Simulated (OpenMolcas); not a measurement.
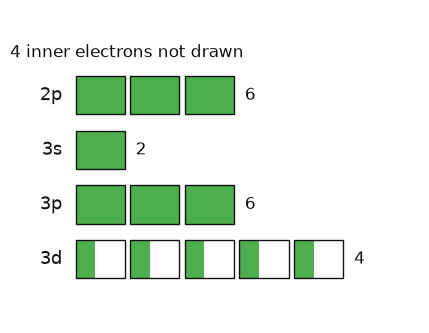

Fig. 1: The outer shells of the leading configuration of the lowest level: a box for each of the 2l + 1 orbitals, shaded by the share of the shell that is filled, with the electron count at the right.

Multiconfigurational calculation for Cr²⁺ (part 1 of 2)

- system: Cr²⁺, among 6 point charges of −1 e at 2.13 Å, trigonal antiprism (D3d), axial distortion 1.04, whose field is part of the energies.
- method: state-averaged CASSCF, active space 4 electrons in the shell 3d, basis ANO-RCC-VTZP, DKH2 scalar Hamiltonian, spin-orbit coupling by RASSI with atomic mean-field integrals (OpenMolcas)

**The input**
```
&GATEWAY
Coord
1

Cr 0.0 0.0 0.0
Basis=ANO-RCC-VTZP
Group=XYZ
NoMove
AngMom=0.0 0.0 0.0
AMFI
XField
3 Angstrom 0
0.000000 1.784849 1.162417 -1.000000
1.545725 -0.892424 1.162417 -1.000000
1.545725 0.892424 -1.162417 -1.000000
&SEWARD
&RASSCF
FileOrb=start.orb
Symmetry=1
Spin=5
nActEl=4 0 0
Inactive=3 6
Ras2=5 0
CIRoot=5 5 1
SDav=5
CIMx=300
Iter=120 100
PrWF=0.3
OrbListing=Nothing
MaxOrb=0
>>> COPY $Project.JobIph JOB001
&RASSCF
FileOrb=start.orb
Symmetry=1
Spin=3
nActEl=4 0 0
Inactive=3 6
Ras2=5 0
CIRoot=45 45 1
SDav=45
CIMx=300
Iter=120 100
PrWF=0.3
OrbListing=Nothing
MaxOrb=0
>>> COPY $Project.JobIph JOB002
&RASSCF
FileOrb=start.orb
Symmetry=1
Spin=1
nActEl=4 0 0
Inactive=3 6
Ras2=5 0
CIRoot=50 50 1
SDav=50
CIMx=300
Iter=120 100
PrWF=0.3
OrbListing=Nothing
MaxOrb=0
>>> COPY $Project.JobIph JOB003
&RASSI
NrOfJobIphs=3 5 45 50
1 2 3 4 5
1 2 3 4 5 6 7 8 9 10 11 12 13 14 15 16 17 18 19 20 21 22 23 24 25 26 27
28 29 30 31 32 33 34 35 36 37 38 39 40 41 42 43 44 45
1 2 3 4 5 6 7 8 9 10 11 12 13 14 15 16 17 18 19 20 21 22 23 24 25 26 27
28 29 30 31 32 33 34 35 36 37 38 39 40 41 42 43 44 45 46 47 48 49 50
IphNames
JOB001
JOB002
JOB003
EJob
SpinOrbit
DIPRint=1.0
SOCoupling=1000.0
Subsets=2
Property=9
'ANGMOM' 1 'ANGMOM' 2 'ANGMOM' 3 'MLTPL  1' 1 'MLTPL  1' 2 'MLTPL  1' 3
'AMFI' 1 'AMFI' 2 'AMFI' 3
SOProperty=3
'ANGMOM' 1 'ANGMOM' 2 'ANGMOM' 3
```

The file start.orb holds starting orbitals from an earlier step. A driver script formed the levels outside the program, from RASSI's spin-orbit matrix and the active-space energies, averaged over the components of each term or state.

Hardware: 1 CPU thread, shared host.

**Log (extracts)**
```
--- SEWARD ---
Basis set label: CR.ANO-RCC...6S5P3D2F1G.

      Electronic valence basis set:
      ------------------
      Associated Effective Charge  24.000000 au
      Associated Actual Charge     24.000000 au
      Nuclear Model: Point charge

      Shell  nPrim  nBasis  Cartesian Spherical Contaminant
         s      21       6        X
         p      15       5        X
         d      10       3                 X
         f       6       2                 X
         g       4       1                 X
                  Relativistic Douglas-Kroll-Hess integrals:
                    - DKH order of Hamiltonian: 2
                    - DKH order of Properties : 0
                  Atomic mean-field integrals
--- RASSCF ---
Wave function specifications:
      -----------------------------

      Number of closed shell electrons          18
      Number of electrons in active shells       4
      Max number of holes in RAS1 space          0
      Max nr of electrons in RAS3 space          0
      Number of inactive orbitals                9
      Number of active orbitals                  5
      Number of secondary orbitals              45
      Spin quantum number                      2.0
      State symmetry                             1
Orbital specifications:
      -----------------------

      Symmetry species                           1   2
                                                ag  au
      Frozen orbitals                            0   0
      Inactive orbitals                          3   6
      Active orbitals                            5   0
      RAS1 orbitals                              0   0
      RAS2 orbitals                              5   0
      RAS3 orbitals                              0   0
      Secondary orbitals                        22  23
      Deleted orbitals                           0   0
      Number of basis functions                 30  29
      Number of CSFs                             5
      Number of root(s) required                 5
      Iter CI   SX   CI       RASSCF       Energy    max ROT     max BLB   max BLB  Level Ln srch  Step   QN
          iter iter root      energy       change     param      element    value   shift minimum  type update
 Nr of preliminary CI iterations:   1
      Total energies have been shifted. Add                -1000.00 au
        1   1   13    0   -51.77233944    0.00E+00   1.30E-01*   4  10 2 -1.68E-01*  0.27   0.00    SX    NO
        2   1   12    0   -51.84234544   -7.00E-02* -2.80E-02    6  12 2  1.42E-01*  0.47   0.00    SX    NO
        3   1   12    0   -51.85219957   -9.85E-03* -1.53E-02    4  10 2 -3.95E-02*  0.39   0.00    SX    NO
        4   1   12    0   -51.85358545   -1.39E-03* -5.68E-03    6  12 2  2.13E-02*  0.43   0.00    SX    NO
        5   1   11    0   -51.85383216   -2.47E-04*  1.69E-03    4  10 2 -7.51E-03*  0.41   0.71    QN   YES
        6   1    9    0   -51.85388171   -4.96E-05* -5.87E-04    6  10 1  2.61E-04*  0.42   1.02    QN   YES
        7   1    9    0   -51.85388224   -5.30E-07* -4.58E-04    6  10 1  1.44E-04*  0.42   1.78    LS   YES
        8   1    9    0   -51.85388237   -1.27E-07*  1.47E-04    7  15 1 -7.81E-05   0.42   1.00    QN   YES
        9   1    7    0   -51.85388241   -3.63E-08*  8.75E-05    3  10 1 -2.66E-05   0.42   1.42    QN   YES
       10   1    5    0   -51.85388241   -5.84E-09  -8.15E-06    4  10 2 -1.20E-05   0.42   1.09    QN   YES
      Convergence after 10 iterations
       11   1    5    0   -51.85388241   -1.39E-10  -8.15E-06    6  12 2 -1.30E-06   0.42   1.09    QN   YES
      Natural orbitals and occupation numbers for root  1
      sym 1:   1.000000   1.000000   1.000000   0.000000   1.000000
      Natural orbitals and occupation numbers for root  2
      sym 1:  -0.000000   1.000000   1.000000   1.000000   1.000000
      Natural orbitals and occupation numbers for root  3
      sym 1:   0.000000   1.000000   1.000000   1.000000   1.000000
::    RASSCF root number  1 Total energy:  -1051.86064737
::    RASSCF root number  2 Total energy:  -1051.86064736
::    RASSCF root number  3 Total energy:  -1051.85036216
::    RASSCF root number  4 Total energy:  -1051.85036214
::    RASSCF root number  5 Total energy:  -1051.84739304
--- RASSCF ---
Wave function specifications:
      -----------------------------

      Number of closed shell electrons          18
      Number of electrons in active shells       4
      Max number of holes in RAS1 space          0
      Max nr of electrons in RAS3 space          0
      Number of inactive orbitals                9
      Number of active orbitals                  5
      Number of secondary orbitals              45
      Spin quantum number                      1.0
      State symmetry                             1
Orbital specifications:
      -----------------------

      Symmetry species                           1   2
                                                ag  au
      Frozen orbitals                            0   0
      Inactive orbitals                          3   6
      Active orbitals                            5   0
      RAS1 orbitals                              0   0
      RAS2 orbitals                              5   0
      RAS3 orbitals                              0   0
      Secondary orbitals                        22  23
      Deleted orbitals                           0   0
      Number of basis functions                 30  29
      Number of CSFs                            45
      Number of root(s) required                45
      Iter CI   SX   CI       RASSCF       Energy    max ROT     max BLB   max BLB  Level Ln srch  Step   QN
          iter iter root      energy       change     param      element    value   shift minimum  type update
 Nr of preliminary CI iterations:   1
      Total energies have been shifted. Add                -1000.00 au
        1   1   11    0   -51.71433831    0.00E+00   1.77E-02    6  14 1 -1.63E-02*  0.42   0.00    SX    NO
        2   1   11    0   -51.71567795   -1.34E-03*  1.59E-03    4  12 2 -1.60E-02*  0.40   0.00    SX    NO
        3   1   10    0   -51.71580778   -1.30E-04*  2.06E-03    6  14 1 -2.30E-03*  0.40   0.00    SX    NO
        4   1   10    0   -51.71582527   -1.75E-05*  3.05E-04    6  10 2 -2.40E-03*  0.40   0.00    SX    NO
        5   1    9    0   -51.71582803   -2.76E-06* -2.32E-04    4  12 2  6.03E-04*  0.40   0.75    QN   YES
        6   1    8    0   -51.71582860   -5.67E-07* -1.32E-04    6   7 2  5.36E-05   0.40   1.11    QN   YES
        7   1    7    0   -51.71582862   -2.57E-08*  9.02E-05    6   9 1 -2.45E-05   0.40   1.33    QN   YES
        8   1    7    0   -51.71582863   -4.12E-09  -3.81E-05    6   9 1 -8.51E-06   0.40   1.27    QN   YES
      Convergence after  8 iterations
        9   1    7    0   -51.71582863   -6.60E-10  -3.81E-05    4   9 2 -4.89E-06   0.40   1.27    QN   YES
      Natural orbitals and occupation numbers for root  1
      sym 1:   0.184114   0.184115   1.638760   0.996505   0.996505
      Natural orbitals and occupation numbers for root  2
      sym 1:   0.258605   0.148017   0.988612   1.603516   1.001249
      Natural orbitals and occupation numbers for root  3
      sym 1:   1.603372   0.266399   1.011371   0.977366   0.141492
::    RASSCF root number  1 Total energy:  -1051.77547547
::    RASSCF root number  2 Total energy:  -1051.77444464
::    RASSCF root number  3 Total energy:  -1051.77444463
::    RASSCF root number  4 Total energy:  -1051.76882207
::    RASSCF root number  5 Total energy:  -1051.76882207
::    RASSCF root number  6 Total energy:  -1051.76490554
::    RASSCF root number  7 Total energy:  -1051.76489776
::    RASSCF root number  8 Total energy:  -1051.76489776
::    RASSCF root number  9 Total energy:  -1051.76383621
::    RASSCF root number 10 Total energy:  -1051.76365613
::    RASSCF root number 11 Total energy:  -1051.76365613
::    RASSCF root number 12 Total energy:  -1051.75654663
::    RASSCF root number 13 Total energy:  -1051.75555435
::    RASSCF root number 14 Total energy:  -1051.75343007
::    RASSCF root number 15 Total energy:  -1051.75343005
::    RASSCF root number 16 Total energy:  -1051.75036156
::    RASSCF root number 17 Total energy:  -1051.75012295
::    RASSCF root number 18 Total energy:  -1051.75012294
::    RASSCF root number 19 Total energy:  -1051.74741614
::    RASSCF root number 20 Total energy:  -1051.74179040
::    RASSCF root number 21 Total energy:  -1051.74179040
::    RASSCF root number 22 Total energy:  -1051.74073230
::    RASSCF root number 23 Total energy:  -1051.74041696
::    RASSCF root number 24 Total energy:  -1051.74041695
::    RASSCF root number 25 Total energy:  -1051.73890366
::    RASSCF root number 26 Total energy:  -1051.73890365
::    RASSCF root number 27 Total energy:  -1051.73784131
::    RASSCF root number 28 Total energy:  -1051.73172016
::    RASSCF root number 29 Total energy:  -1051.73169483
::    RASSCF root number 30 Total energy:  -1051.73169483
--- RASSCF ---
Wave function specifications:
      -----------------------------

      Number of closed shell electrons          18
      Number of electrons in active shells       4
      Max number of holes in RAS1 space          0
      Max nr of electrons in RAS3 space          0
      Number of inactive orbitals                9
      Number of active orbitals                  5
      Number of secondary orbitals              45
      Spin quantum number                      0.0
      State symmetry                             1
Orbital specifications:
      -----------------------

      Symmetry species                           1   2
                                                ag  au
      Frozen orbitals                            0   0
      Inactive orbitals                          3   6
      Active orbitals                            5   0
      RAS1 orbitals                              0   0
      RAS2 orbitals                              5   0
      RAS3 orbitals                              0   0
      Secondary orbitals                        22  23
      Deleted orbitals                           0   0
      Number of basis functions                 30  29
      Number of CSFs                            50
      Number of root(s) required                50
      Iter CI   SX   CI       RASSCF       Energy    max ROT     max BLB   max BLB  Level Ln srch  Step   QN
          iter iter root      energy       change     param      element    value   shift minimum  type update
 Nr of preliminary CI iterations:   1
      Total energies have been shifted. Add                -1000.00 au
        1   1   11    0   -51.64755567    0.00E+00   7.13E-03    8  16 1 -7.00E-03*  0.40   0.00    SX    NO
        2   1   11    0   -51.64789852   -3.43E-04*  8.19E-04    4  12 2 -8.24E-03*  0.39   0.00    SX    NO
        3   1   10    0   -51.64793245   -3.39E-05* -8.68E-04    5  11 2  1.24E-03*  0.39   0.00    SX    NO
        4   1   10    0   -51.64793728   -4.83E-06* -1.66E-04    6  10 2 -1.31E-03*  0.39   0.00    SX    NO
        5   1    9    0   -51.64793810   -8.21E-07* -1.01E-04    4  12 2  3.68E-04*  0.39   0.73    QN   YES
        6   1    7    0   -51.64793829   -1.87E-07* -6.77E-05    6   7 2  2.87E-05   0.39   1.09    QN   YES
        7   1    7    0   -51.64793829   -8.16E-09   5.70E-05    6  10 2 -1.37E-05   0.39   1.47    QN   YES
      Convergence after  7 iterations
        8   1    7    0   -51.64793830   -1.95E-09   5.70E-05    4   9 2 -4.55E-06   0.39   1.47    QN   YES
      Natural orbitals and occupation numbers for root  1
      sym 1:   1.527623   0.169074   0.606600   1.527633   0.169070
      Natural orbitals and occupation numbers for root  2
      sym 1:   1.587442   0.092298   0.646043   1.424369   0.249849
      Natural orbitals and occupation numbers for root  3
      sym 1:   0.161585   0.115948   1.742920   1.005288   0.974260
::    RASSCF root number  1 Total energy:  -1051.73034387
::    RASSCF root number  2 Total energy:  -1051.73027050
::    RASSCF root number  3 Total energy:  -1051.73027050
::    RASSCF root number  4 Total energy:  -1051.72994855
::    RASSCF root number  5 Total energy:  -1051.72994854
::    RASSCF root number  6 Total energy:  -1051.72417152
::    RASSCF root number  7 Total energy:  -1051.72245073
::    RASSCF root number  8 Total energy:  -1051.72175110
::    RASSCF root number  9 Total energy:  -1051.72175110
::    RASSCF root number 10 Total energy:  -1051.72073221
::    RASSCF root number 11 Total energy:  -1051.71986653
::    RASSCF root number 12 Total energy:  -1051.71986652
::    RASSCF root number 13 Total energy:  -1051.71836406
::    RASSCF root number 14 Total energy:  -1051.71336642
::    RASSCF root number 15 Total energy:  -1051.71336641
::    RASSCF root number 16 Total energy:  -1051.71138718
::    RASSCF root number 17 Total energy:  -1051.70863733
::    RASSCF root number 18 Total energy:  -1051.70863732
::    RASSCF root number 19 Total energy:  -1051.69944774
::    RASSCF root number 20 Total energy:  -1051.69944774
::    RASSCF root number 21 Total energy:  -1051.69933433
::    RASSCF root number 22 Total energy:  -1051.69872104
::    RASSCF root number 23 Total energy:  -1051.68513232
::    RASSCF root number 24 Total energy:  -1051.68513232
::    RASSCF root number 25 Total energy:  -1051.68062165
::    RASSCF root number 26 Total energy:  -1051.67254651
::    RASSCF root number 27 Total energy:  -1051.67036257
::    RASSCF root number 28 Total energy:  -1051.67036255
::    RASSCF root number 29 Total energy:  -1051.65138869
::    RASSCF root number 30 Total energy:  -1051.64988336
```

(Continued in part 2.) Outcome of the run: converged.

Time and hardware: the OpenMolcas run behind this needed 32 s (wall time) on one thread (processor not recorded).
